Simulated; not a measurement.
**CH₆Si (singlet): correlated methods under varied settings at distance C1–H5 along a hydrogen transfer = 1.377 Å**

What do other methods and options give for CH₆Si (singlet) at this geometry, and how long do they take?

Method: the settings change from run to run; program: unnamed code, Gaussian basis.

8 further runs of the same task are left out: 6 that didn't finish, 2 set aside as unsound or not needed.

### Step 1. The geometry

The geometry derives from fragments relaxed apart (PBE0/def2-TZVP) and kept rigid, so it is no stationary point. A hydrogen atom is moved between rigid fragments.

8 atoms, charge 0, spin multiplicity 1.

Atoms are counted from 1 here; the program's logs count them from 0.

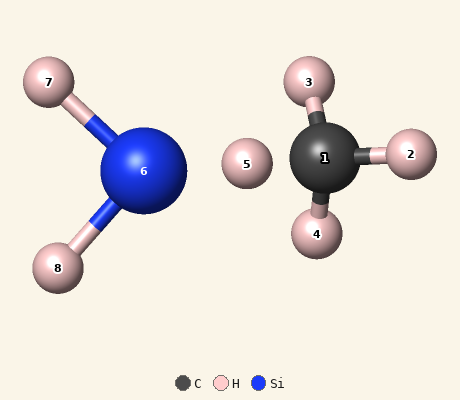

The geometry (carbon dark grey, hydrogen pink, silicon blue); atoms are numbered from 1 in the order of the file.

### Step 2. HF/cc-pVDZ

Contents of in.yaml:

```yaml
crystal:
  periodic: [false, false, false]
  atoms:
    - {symbol: C, position_ang: [-2.121156, 0.038195, -0.000001]}
    - {symbol: H, position_ang: [-2.484361, 1.065495, -0.000001]}
    - {symbol: H, position_ang: [-2.484362, -0.475456, 0.889668]}
    - {symbol: H, position_ang: [-2.484361, -0.475456, -0.889669]}
    - {symbol: H, position_ang: [-0.744156, 0.038195, 0.000000]}
    - {symbol: Si, position_ang: [1.079844, 0.038195, 0.000000]}
    - {symbol: H, position_ang: [1.692024, -0.836090, 1.090013]}
    - {symbol: H, position_ang: [1.692025, -0.836089, -1.090012]}
basis:
  gaussian: {orbitals: cc-pVDZ}
magnetization: {spin_polarized: false}
hamiltonian: {xc: hf}
output: {forces: true, orbitals: {seedname: orbitals}}
```

Launch:

```sh
dft run in.yaml --threads 1 --pin off --events-out ev --progress --plain --max-ram 2393MiB
```

What it wrote:

```text
Functional definition: HF
  name "HF"
  cite "Fock, Z. Phys. 61, 126 (1930) doi:10.1007/BF01340294"
  parent pbe
  exchange = exact_x
  correlation = 0
577 factors; integrals over basis functions are off by at most 1.3e-3 eV
mean field evaluation 1: about -8982.5515 eV, gradient 2.0e1 eV
mean field evaluation 2: about -8982.5527 eV, gradient 2.0e1 eV
mean field evaluation 4: about -8984.0804 eV, gradient 2.3e0 eV
mean field evaluation 8: about -8984.1395 eV, gradient 1.3e-1 eV
mean field -8984.13997366 eV, -330.1610543631 hartree, gradient 2.4e-5 eV, S^2 0.000000; 0 other end points of the search recorded, 0 dependent functions left out
the calculation of the forces begins
reference -8984.13997366 eV, -330.1610543631 hartree; 13, 13 occupied and 49, 49 virtual orbitals, 577 factors
Total energy: -8984.13997366 eV, -330.1610543631 hartree
Atom 0 at    -2.121156     0.038195    -0.000001 Å, force     2.657322    -0.545963     0.000000 eV/Å
Atom 1 at    -2.484361     1.065495    -0.000001 Å, force     0.567905     0.154762     0.000000 eV/Å
Atom 2 at    -2.484362    -0.475456     0.889668 Å, force     0.282194    -0.057602     0.073224 eV/Å
Atom 3 at    -2.484361    -0.475456    -0.889669 Å, force     0.282194    -0.057602    -0.073224 eV/Å
Atom 4 at    -0.744156     0.038195     0.000000 Å, force    -5.153315     0.208495     0.000000 eV/Å
Atom 5 at     1.079844     0.038195     0.000000 Å, force     2.260248     0.541287     0.000000 eV/Å
Atom 6 at     1.692024    -0.836090     1.090013 Å, force    -0.448274    -0.121689     0.126479 eV/Å
Atom 7 at     1.692025    -0.836089    -1.090012 Å, force    -0.448274    -0.121689    -0.126479 eV/Å
Dipole moment:    -0.326385    -0.045788     0.000000 e Å
```

Wall time 0.51 s (1 thread of Arm Neoverse V2, shared host).

### Step 3. CCSD on UHF/STO-3G

in.yaml: that of step 2 with these lines changed.

```diff
@@ -12,5 +12,5 @@
 basis:
-  gaussian: {orbitals: cc-pVDZ}
-magnetization: {spin_polarized: false}
-hamiltonian: {xc: hf}
-output: {forces: true, orbitals: {seedname: orbitals}}
+  gaussian: {orbitals: STO-3G, fitting: {mean_field: def2-universal-jkfit}}
+magnetization: {spin_polarized: true, initial_magnetization: 0}
+correlation: {method: ccsd, electrons: valence}
+scf: {omitted_lower_state_checks: [cluster_reference]}
```

Launched as before.

What it wrote (excerpt; [...] marks lines left out):

```text
Functional definition: HF
  name "HF"
  cite "Fock, Z. Phys. 61, 126 (1930) doi:10.1007/BF01340294"
  parent pbe
[...]
311 factors; integrals over basis functions are off by at most 7.5e-3 eV
[...]
mean field -8880.01397259 eV, -326.3344944030 hartree, gradient 2.6e-6 eV, S^2 0.424489; 1 other end points of the search recorded, 0 dependent functions left out
6 core orbitals not correlated: weight in the atoms' cores, before any rotation towards them, 1.000 or more for the frozen orbitals, at most 0.000 for the correlated occupied ones
reference -8880.01397259 eV, -326.3344944030 hartree; 7, 7 occupied and 7, 7 virtual orbitals, 311 factors
second order -2.56223173 eV of doubles, -0.00000000 eV of singles
cycle   1  -3.28326082 eV  change   -7.2e-1 eV  update   7.6e-2
[...]
cycle  14  -3.94670031 eV  change    1.4e-5 eV  update   3.8e-6
Total energy: -8883.96067290 eV, -326.4795329641 hartree
Checks for a lower state left out: cluster_reference
```

Wall time 0.36 s (1 thread of Arm Neoverse V2, shared host).

From the report: ⟨S²⟩ of the determinant 0.424 (pure singlet: 0.00); correlation -3.9467 eV; T1 0.068; largest double amplitude 0.18.

### Step 4. BCCD on RHF/cc-pVDZ

in.yaml: that of step 3 with these lines changed.

```diff
@@ -12,5 +12,5 @@
 basis:
-  gaussian: {orbitals: STO-3G, fitting: {mean_field: def2-universal-jkfit}}
-magnetization: {spin_polarized: true, initial_magnetization: 0}
-correlation: {method: ccsd, electrons: valence}
+  gaussian: {orbitals: cc-pVDZ}
+magnetization: {spin_polarized: false}
+correlation: {method: bccd, electrons: valence}
 scf: {omitted_lower_state_checks: [cluster_reference]}
```

The command is unchanged.

What it wrote (excerpt; [...] marks lines left out):

```text
Functional definition: HF
  name "HF"
  cite "Fock, Z. Phys. 61, 126 (1930) doi:10.1007/BF01340294"
  parent pbe
[...]
577 factors; integrals over basis functions are off by at most 1.3e-3 eV
[...]
mean field -8984.13997366 eV, -330.1610543631 hartree, gradient 1.5e-6 eV, S^2 0.000000; 0 other end points of the search recorded, 0 dependent functions left out; unrestricted orbitals would lower it
6 core orbitals not correlated: weight in the atoms' cores, before any rotation towards them, 1.000 or more for the frozen orbitals, at most 0.000 for the correlated occupied ones
reference -8984.13997366 eV, -330.1610543631 hartree; 7, 7 occupied and 49, 49 virtual orbitals, 577 factors
second order -7.21620024 eV of doubles, -0.00000000 eV of singles
cycle   1  -8.16120875 eV  change   -9.5e-1 eV  update   8.2e-2
[...]
cycle  12  -8.56038639 eV  change    1.8e-6 eV  update   8.2e-6
Total energy: -8992.70036005 eV, -330.4756427606 hartree
Checks for a lower state left out: cluster_reference
```

Run time: 1.1 s. Hardware: 1 thread of Arm Neoverse V2, shared host.

From the report: correlation -8.5604 eV; largest double amplitude 0.12.

### Step 5. BCCD on RHF/cc-pVDZ

in.yaml: that of step 4 with these lines changed.

```diff
@@ -15,2 +15 @@
 correlation: {method: bccd, electrons: valence}
-scf: {omitted_lower_state_checks: [cluster_reference]}
```

The command is unchanged.

What it wrote (excerpt; [...] marks lines left out):

```text
Functional definition: HF
  name "HF"
  cite "Fock, Z. Phys. 61, 126 (1930) doi:10.1007/BF01340294"
  parent pbe
[...]
577 factors; integrals over basis functions are off by at most 1.3e-3 eV
[...]
mean field -8984.13997366 eV, -330.1610543631 hartree, gradient 1.5e-6 eV, S^2 0.000000; 0 other end points of the search recorded, 0 dependent functions left out; unrestricted orbitals would lower it
6 core orbitals not correlated: weight in the atoms' cores, before any rotation towards them, 1.000 or more for the frozen orbitals, at most 0.000 for the correlated occupied ones
reference -8984.13997366 eV, -330.1610543631 hartree; 7, 7 occupied and 49, 49 virtual orbitals, 577 factors
second order -7.21620024 eV of doubles, -0.00000000 eV of singles
cycle   1  -8.16120875 eV  change   -9.5e-1 eV  update   8.2e-2
[...]
cycle  12  -8.56038639 eV  change    1.8e-6 eV  update   8.2e-6
Total energy: -8992.70036005 eV, -330.4756427606 hartree
```

Wall time 1.2 s (1 thread of Arm Neoverse V2, shared host).

From the report: correlation -8.5604 eV; largest double amplitude 0.12.

### Step 6. MP2 on RHF/def2-mTZVP

in.yaml: that of step 5 with these lines changed.

```diff
@@ -12,4 +12,4 @@
 basis:
-  gaussian: {orbitals: cc-pVDZ}
+  gaussian: {orbitals: def2-mTZVP}
 magnetization: {spin_polarized: false}
-correlation: {method: bccd, electrons: valence}
+correlation: {method: mp2, electrons: outside_noble_gas}
```

Launched as before.

What it wrote:

```text
Functional definition: HF
  name "HF"
  cite "Fock, Z. Phys. 61, 126 (1930) doi:10.1007/BF01340294"
  parent pbe
  exchange = exact_x
  correlation = 0
576 factors; integrals over basis functions are off by at most 1.1e-3 eV
mean field evaluation 1: about -8982.1560 eV, gradient 2.4e1 eV
mean field evaluation 2: about -8982.1567 eV, gradient 2.4e1 eV
mean field evaluation 4: about -8984.1524 eV, gradient 2.5e0 eV
mean field evaluation 8: about -8984.2344 eV, gradient 1.3e-1 eV
mean field -8984.23491381 eV, -330.1645433493 hartree, gradient 9.6e-7 eV, S^2 0.000000; 0 other end points of the search recorded, 0 dependent functions left out; unrestricted orbitals would lower it
mean field evaluation 16: about -8984.3959 eV, gradient 5.4e-1 eV
6 core orbitals not correlated: weight in the atoms' cores, before any rotation towards them, 1.000 or more for the frozen orbitals, at most 0.000 for the correlated occupied ones
reference -8984.23491381 eV, -330.1645433493 hartree; 7, 7 occupied and 46, 46 virtual orbitals, 576 factors
second order -6.09650857 eV of doubles, -0.00000000 eV of singles
Total energy: -8990.33142238 eV, -330.3885859069 hartree
```

Run time: 0.39 s. Hardware: 1 thread of Arm Neoverse V2, shared host.

### Step 7. MP2 on RHF/cc-pVDZ

in.yaml: that of step 6 with these lines changed.

```diff
@@ -12,4 +12,5 @@
 basis:
-  gaussian: {orbitals: def2-mTZVP}
+  gaussian: {orbitals: cc-pVDZ}
 magnetization: {spin_polarized: false}
-correlation: {method: mp2, electrons: outside_noble_gas}
+correlation: {method: mp2, electrons: all}
+accuracy: high
```

The command is unchanged.

What it wrote:

```text
Functional definition: HF
  name "HF"
  cite "Fock, Z. Phys. 61, 126 (1930) doi:10.1007/BF01340294"
  parent pbe
  exchange = exact_x
  correlation = 0
1425 factors; integrals over basis functions are off by at most 3.7e-9 eV
mean field evaluation 1: about -8982.5471 eV, gradient 2.0e1 eV
mean field evaluation 2: about -8982.5511 eV, gradient 2.0e1 eV
mean field evaluation 4: about -8984.0805 eV, gradient 2.3e0 eV
mean field evaluation 8: about -8984.1395 eV, gradient 1.3e-1 eV
mean field -8984.14000784 eV, -330.1610556194 hartree, gradient 8.2e-8 eV, S^2 0.000000; 0 other end points of the search recorded, 0 dependent functions left out; unrestricted orbitals would lower it
mean field evaluation 16: about -8984.1047 eV, gradient 6.3e0 eV
reference -8984.14000784 eV, -330.1610556194 hartree; 13, 13 occupied and 49, 49 virtual orbitals, 1425 factors
second order -7.47091455 eV of doubles, -0.00000000 eV of singles
Total energy: -8991.61092239 eV, -330.4356066651 hartree
```

Wall time 1.2 s (1 thread of Arm Neoverse V2, shared host).

### Step 8. CCSD(T) on RHF/6-31++G**

in.yaml: that of step 7 with these lines changed.

```diff
@@ -12,5 +12,4 @@
 basis:
-  gaussian: {orbitals: cc-pVDZ}
+  gaussian: {orbitals: "6-31++G**"}
 magnetization: {spin_polarized: false}
-correlation: {method: mp2, electrons: all}
-accuracy: high
+correlation: {method: ccsd_t, electrons: outside_noble_gas, diis_vectors: 1}
```

The command is unchanged.

What it wrote (excerpt; [...] marks lines left out):

```text
Functional definition: HF
  name "HF"
  cite "Fock, Z. Phys. 61, 126 (1930) doi:10.1007/BF01340294"
  parent pbe
[...]
709 factors; integrals over basis functions are off by at most 1.5e-3 eV
[...]
mean field -8983.80095357 eV, -330.1485956048 hartree, gradient 1.8e-6 eV, S^2 0.000000; 0 other end points of the search recorded, 0 dependent functions left out; unrestricted orbitals would lower it
6 core orbitals not correlated: weight in the atoms' cores, before any rotation towards them, 1.000 or more for the frozen orbitals, at most 0.000 for the correlated occupied ones
reference -8983.80095357 eV, -330.1485956048 hartree; 7, 7 occupied and 65, 65 virtual orbitals, 709 factors
second order -7.06412540 eV of doubles, -0.00000000 eV of singles
cycle   1  -7.87696635 eV  change   -8.1e-1 eV  update   8.1e-2
[...]
cycle  20  -8.28794462 eV  change   -5.3e-6 eV  update   1.3e-5
perturbative correction -0.23700915 eV, -0.0087099256 hartree
Total energy: -8992.32590735 eV, -330.4618818775 hartree
```

Run time: 2.2 s. Hardware: 1 thread of Arm Neoverse V2, shared host.

From the report: correlation -8.5250 eV; T1 0.017; largest double amplitude 0.10.

### Step 9. The runs in one table

```
                   level         correlated  functions  energy (eV)    time
              HF/cc-pVDZ                            62   -8984.1400  0.51 s
      CCSD on UHF/STO-3G            valence         20   -8883.9607  0.36 s
     BCCD on RHF/cc-pVDZ            valence         62   -8992.7004   1.1 s
     BCCD on RHF/cc-pVDZ            valence         62   -8992.7004   1.2 s
   MP2 on RHF/def2-mTZVP  outside noble gas         59   -8990.3314  0.39 s
      MP2 on RHF/cc-pVDZ                all         62   -8991.6109   1.2 s
CCSD(T) on RHF/6-31++G**  outside noble gas         78   -8992.3259   2.2 s
```

### Step 10. Results

| quantity | value |
| --- | --- |
| runs | 7 |
| quickest | CCSD on UHF/STO-3G, 0.36 s |
| slowest | CCSD(T) on RHF/6-31++G**, 2.2 s |

In words: Total energies in different bases, with other cores or another treatment of relativity can't be set against each other. CCSD(T) on RHF/6-31++G** took 6 times as long as CCSD on UHF/STO-3G; the jobs differ in more than the method.
